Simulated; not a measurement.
# Run report: MoTe$_{2}$, single-point calculation

System: MoTe$_{2}$ (P-6m2, 3 atoms in the cell).
Method: DFT PBE, scalar-relativistic, plane waves, PAW, PAW set soft_1, no spin polarisation.

The structure derives from a Materials Project entry. Figures and captions count atoms from 1; the log counts them from 0 in places.

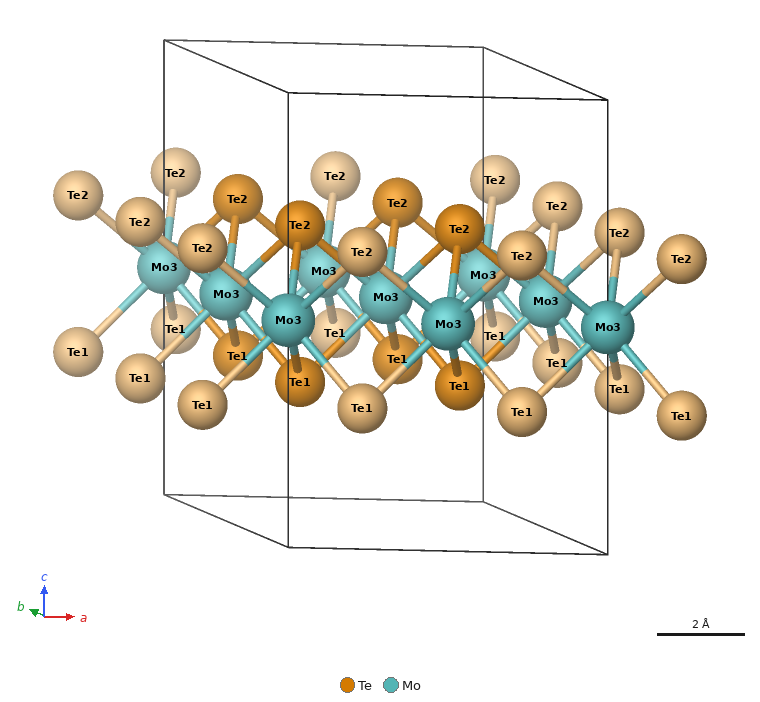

**Figure 1.** The structure as given in the input (ball-and-stick view of the 2 × 2 repeat of the cell, with the vacuum cut short, seen slightly off an axis; neighbours outside the cell are drawn fainter; atoms are numbered from 1 in the order of the input). Near neighbours in the crystal (not all of them lie inside the picture): Te has 3 Mo at 2.83 Å; Mo has 6 Te at 2.83 Å.

Summary:

| quantity | value |
| --- | --- |
| outcome | converged |
| space group (tolerance 0.01 Å) | P-6m2 (187) |
| electrons treated | 46 |
| free energy | −18916.7258 eV |
| Fermi energy | 1.543 eV |
| gap on the k-point mesh | 0.84 eV |
| pressure | −3.01 GPa |
| largest force (length of the vector) | 1.011 eV/Å |
| hardware | 1 thread of Arm Neoverse N1, 98 GiB of memory available, shared host |
| wall time | 29 s |
| peak memory | 0.41 GiB |

The program warns: the exchange-correlation potential is rough where the density is thin.

Input:
```yaml
crystal:
  lattice:
    - [3.7209, 0.0, 0.0]
    - [-1.86045, 3.2223939249, 0.0]
    - [0.0, 0.0, 17.8102]
  atoms:
    - { symbol: Te, position: [0.3333333333, 0.6666666667, 0.89679699] }
    - { symbol: Te, position: [0.3333333333, 0.6666666667, 0.10320301] }
    - { symbol: Mo, position: [0.0, 0.0, 0.0] }
basis:
  ecutwfc: 420
kpoints:
  mp_grid: { grid: [9, 9, 2] }
hamiltonian:
  xc: pbe
  pseudopotentials: { kind: paw, paw: { folder: soft_1 } }
scf:
  occupations: { method: gaussian, width: 0.05 }
output:
  forces: true
  stress: true
  eigenvalues: true
  write_density: true
  write_potential: true
  elf: true
  volumetric_format: npy
```

Launch command:
```bash
dft run input.yaml --threads 1 --pin off --max-ram 2048MiB --backend cpu --events-out ev --progress --plain --runs-dir out
```

The program's output:
```
Engine: dft, aarch64-unknown-linux-gnu
Pseudopotentials: kind: paw
Pseudopotential: Te, paw, valence charge 16, recommended cutoff 420 eV (normal), [file]
Pseudopotential: Mo, paw, valence charge 14, recommended cutoff 420 eV (normal), [file]
Functional definition: PBE
  parameter kappa = 0.804
  parameter beta = 0.06672455060314922
  exchange = pbe_x(kappa = kappa, mu = beta*pi^2/3)
  correlation = pbe_c(beta = beta)
Crystal: 3 atoms, lattice volume = 213.548 Å³
Basis set: ecut = 420 eV, 4187 PW (Γ), exchange–correlation on 50×50×240 points (8 copies of the dense FFT grid, shifted against one another)
Bands: 28, of which v1, the nominal top of the filled ones, is band 23 counted from 1 (22 counted from 0)
Symmetry: 12 space group operations
Space group: P-6m2 (ITA 187), of the structure as read, at distance tolerance 6.0e-5 Å
k-points: 24 of 162 (time reversal used)
Non-local potential: Te, projectors of the file, l = 0: 2, l = 1: 2, l = 2: 2, l = 3: 1
Non-local potential: Mo, projectors of the file, l = 0: 3, l = 1: 2, l = 2: 2, l = 3: 1
PAW form: soft (Blöchl's): semilocal exchange-correlation on the pseudo side does not see the compensation charge
PAW one-centre angular grid: Te, 590 points (default); XC on 64 Gauss nodes
PAW one-centre angular grid: Mo, 590 points (default); XC on 64 Gauss nodes
Initial density: superposition of atomic densities (neutral atoms: chi_scale 0, normalization atom)
Initial wavefunctions: pseudopotential atomic-orbital guess
Functional: x = pbe(κ = 0.804, μ = 0.2195149727645171), c = pbe(β = 0.06672455060314922)
SCF iter   1: F=—  HF=-18917.538500 eV  |F-HF|=—  |Δ(HF+E_count)|=         —  Δρ=3.44e-2  dr2=4.11e0  ethr=3.10e-3  ⟨swp⟩=9.7  Hψ=3453  notcnv=0
preconditioner: auto → Resta (q_TF=auto, 2.112 Å⁻¹)  ε∞=3.3  [insulator: Δε(μ)=0.870 eV  Ē_g=7.095 eV  σ=0.050 eV  W_gap=1.00  n_scr=40 (ndim 8)  ℏωp=10.8 eV  f_vac=0.577  D(μ)=0.00/eV (n_scr^D=0)  ε∞_Penn≈3.3  vacuum switching on, ρ_ref=3.7e-3 e/Å³]
SCF iter   2: F=—  HF=-18917.358700 eV  |F-HF|=—  |Δ(HF+E_count)|=   1.80e-1  Δρ=2.72e-2  dr2=6.02e0  ethr=3.10e-3  ⟨swp⟩=3.0  Hψ=1652  notcnv=0  defer=24
SCF iter   3: F=—  HF=-18916.794536 eV  |F-HF|=—  |Δ(HF+E_count)|=   5.64e-1  Δρ=1.11e-2  dr2=3.21e-1  ethr=3.10e-3  ⟨swp⟩=3.0  Hψ=1062  notcnv=0  defer=24
SCF iter   4: F=—  HF=-18916.726761 eV  |F-HF|=—  |Δ(HF+E_count)|=   6.78e-2  Δρ=2.40e-3  dr2=1.89e-2  ethr=6.98e-4  ⟨swp⟩=2.2  Hψ=1042  notcnv=0  defer=24
SCF iter   5: F=—  HF=-18916.725788 eV  |F-HF|=—  |Δ(HF+E_count)|=   9.73e-4  Δρ=7.04e-4  dr2=1.74e-3  ethr=4.11e-5  ⟨swp⟩=2.0  Hψ=910  notcnv=0  defer=24
SCF iter   6: F=—  HF=-18916.725766 eV  |F-HF|=—  |Δ(HF+E_count)|=   2.19e-5  Δρ=1.54e-4  dr2=9.28e-5  ethr=3.78e-6  ⟨swp⟩=2.0  Hψ=860  notcnv=0  defer=24
SCF iter   7: F=—  HF=-18916.725844 eV  |F-HF|=—  |Δ(HF+E_count)|=   7.78e-5  Δρ=5.78e-5  dr2=1.49e-5  ethr=2.02e-7  ⟨swp⟩=2.5  Hψ=1115  notcnv=0  defer=24
SCF iter   8: F=—  HF=-18916.725844 eV  |F-HF|=—  |Δ(HF+E_count)|=   1.65e-7  Δρ=1.05e-5  dr2=3.92e-7  ethr=3.25e-8  ⟨swp⟩=2.8  Hψ=1095  notcnv=0  defer=24
SCF iter   9: F=-18916.725844 eV  HF=-18916.725844 eV  |F-HF|=3.41e-8  |Δ(HF+E_count)|=   6.74e-8  Δρ=3.84e-6  dr2=6.06e-8  ethr=2.17e-10  ⟨swp⟩=18.8  Hψ=5570  notcnv=0
SCF 1 converged in 9 iterations: F = -18916.725844 eV  dr2 = 6.06e-8
  greatest PAW one-centre occupation: 0.999 electrons in one spin orbital (limit 2), on the Mo atom at site 2 (counted from 0), in its partial waves of l = 0
WARN: The output density's exchange-correlation potential varies sharply where the density is thin. Do not read a vacuum level from v_tot or v_xc, or from such a field of the output density. On a cell that repeats whose density bears no net charge and no dipole along the vacuum's axis use v_es (v_loc + v_h of the components); under efield.dipole_correction with no amplitude use v_es + v_field, which holds any external_charges[].barrier, or the levels of the report's work_function block, which leave it out; under a non-zero efield.amplitude the vacuum is tilted and has no level; on a cell that repeats and bears such a dipole with no correction it is tilted too, and efield.dipole_correction with no amplitude gives each side of its ramp a level where efield: is served; in a cell that repeats whose density bears a net charge (total_charge, or a fill off its count) it is curved and has none; of a slab under crystal.periodic whose density bears no net charge use v_es, which has a level on each side, short of where the two are joined; of another it falls or rises all the way out and has none; of a slab beside external_charges read slab_vacuum_level instead, which it has where they leave it neutral. The grid or the basis barely resolves most such structure, and the values can differ between equally converged runs; as a rule a tighter scf.convergence.dr2_threshold does not remove it. Where the density itself ripples (under the LDA too) a higher basis.ecutwfc lessens it. The files hold the spikes' plane waves up to the density's cutoff. Files: v_tot_of_output_density and the like, and their columns of v_z.tsv (output.write_potential); v_xc_of_output_density and the like, and their columns of v_comp_z.tsv (output.write_potential_components). Measured: with its Gaussian average of σ = 0.25 Å subtracted twice, the exchange-correlation potential is over 0.1 eV at 93 of the grid points where the equally averaged density (valence and model cores) is under 1e-3 e/Å³, and 0.301 eV at the most among them, at an averaged density of 3.4e-8 e/Å³. See output.write_potential in the manual, Limitations
SCF converged after 9 iterations
Free energy (F): -18916.725844 eV
Harris-Foulkes:  -18916.725844 eV  (|F-HF|=3.41e-8)
Internal energy: -18916.725844 eV  (E = F + TS)
E sigma→0 (E₀):  -18916.725844 eV
Fermi energy:    1.542846 eV
--- Per-component energies (eV) ---
  E_band       = -1080.354644
  E_kinetic    = 759.450331
  E_local      = -26395.758448  (includes V_loc(G=0)·N_el)
  E_nonlocal   = 281.423134
  E_hartree    = 12822.810638
  E_xc         = -417.501339
  E_vxc        = -418.671482  (∫ρ·V_xc dr)
  E_paw        = -12554.930363  (= ΣΔE_a)
  E_vpaw       = -952.424585  (= ΣTr[D̂ρ^β])
  E_aug_tail   = 0.000226  (compensation charges beyond the density's cutoff)
  E_ewald      = 6587.779978
  E_smearing   = -0.000000  (= −TS)
  E_closure    = -0.000000  (closes the sum)
  Σ components = -18916.725844   (vs F -18916.725844, Δ=0.00e0)
--- Forces (eV/Å), atoms counted from 1 ---
  atom   1  Te     0.00000000    -0.00000000     1.01077378
  atom   2  Te     0.00000000    -0.00000000    -1.01077378
  atom   3  Mo     0.00000000     0.00000000     0.00000000
  max |Σ_I F_I| component: 9.25e-18 eV/Å
--- Stress (GPa, compression-positive) ---
       -3.114374       0.000000       0.000000
       -0.000000      -3.114374       0.000000
        0.000000       0.000000      -2.787945
  P = ⅓ Tr σ = -3.0056 GPa (-30.056 kbar)
--- Band table (eV; the first three rows and the last of 24) ---
  k-point 0: bands = ["-59.7304", "-35.3147", "-35.3147", "-35.3084", "-35.3084", "-35.2580", "-35.2580", "-35.2505", "-35.2505", "-35.2365", "-35.2299", "-33.7841", "-33.7489", "-33.7489", "-10.8244", "-10.0178", "-3.3103", "-0.4414", "-0.4414", "-0.2769", "0.2326", "0.2326", "0.8999", "3.6590", "3.6590", "3.8566", "3.8566", "5.2027"]
  k-point 1: bands = ["-59.7304", "-35.3147", "-35.3147", "-35.3084", "-35.3084", "-35.2580", "-35.2580", "-35.2505", "-35.2505", "-35.2365", "-35.2299", "-33.7842", "-33.7489", "-33.7489", "-10.8244", "-10.0178", "-3.3103", "-0.4414", "-0.4414", "-0.2769", "0.2326", "0.2326", "0.8999", "3.6590", "3.6590", "3.8566", "3.8566", "5.2832"]
  k-point 2: bands = ["-59.7300", "-35.3140", "-35.3132", "-35.3093", "-35.3072", "-35.2586", "-35.2581", "-35.2522", "-35.2506", "-35.2360", "-35.2292", "-33.7802", "-33.7574", "-33.7504", "-10.6907", "-9.9240", "-3.1540", "-0.7814", "-0.6050", "-0.3341", "0.0473", "0.3800", "0.8502", "3.1796", "3.2247", "3.5911", "3.7875", "5.4908"]
  k-point 23: bands = ["-59.7262", "-35.3138", "-35.3043", "-35.3024", "-35.3021", "-35.2688", "-35.2626", "-35.2538", "-35.2532", "-35.2327", "-35.2237", "-33.8091", "-33.7854", "-33.7461", "-9.1296", "-8.8544", "-2.7688", "-2.7362", "-2.1772", "-1.6447", "-1.4458", "-0.4422", "1.1244", "1.9613", "2.9803", "3.2129", "4.4887", "5.9757"]
```

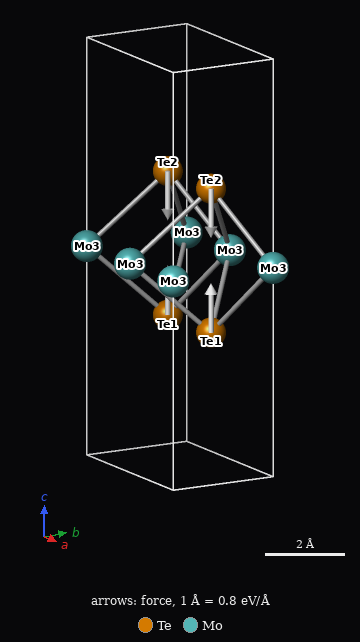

**Figure 2.** Forces on the atoms as white arrows (ball-and-stick view of the 2 × 1 repeat of the cell, with the vacuum cut short, seen slightly off an axis; atoms are numbered from 1 in the order of the input). The largest act on Te1, Te2 (1.01 eV/Å). The geometry is not a stationary point of this energy.

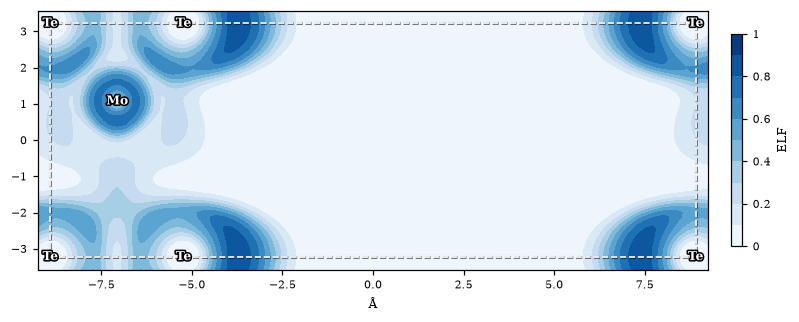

**Figure 3.** Electron localisation function on the (110) plane of the conventional cell. The section cuts through Te and Mo sites. Te–Mo (2.83 Å): the ELF is about 0.60 at the midpoint. The strong features right at Mo lie inside the PAW spheres (semicore, d or f shells) and say nothing about bonding. Core electrons are frozen (PAW), so the fields are smoothed inside the atomic spheres.

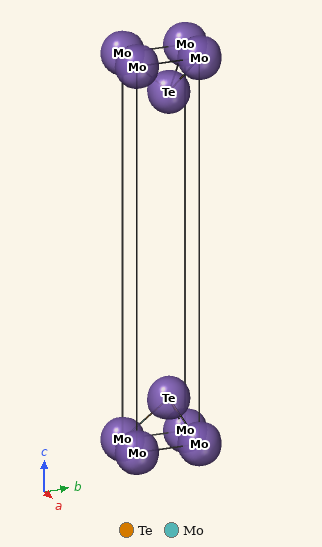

**Figure 4.** Isosurface of the valence pseudo-density at 0.6 e/Å³ (purple), seen slightly off an axis. Sticks mark near contacts. The outline is the cell set on symmetry axes. At this value the density breaks into separate islands; it holds about 70 % of the electrons treated as valence (semicore included). It is pinched off along the Te–Mo (2.83 Å) contacts. On the grid the lowest density along these lines, outside the cores, is 0.38 e/Å³ (Te–Mo, 2.83 Å).
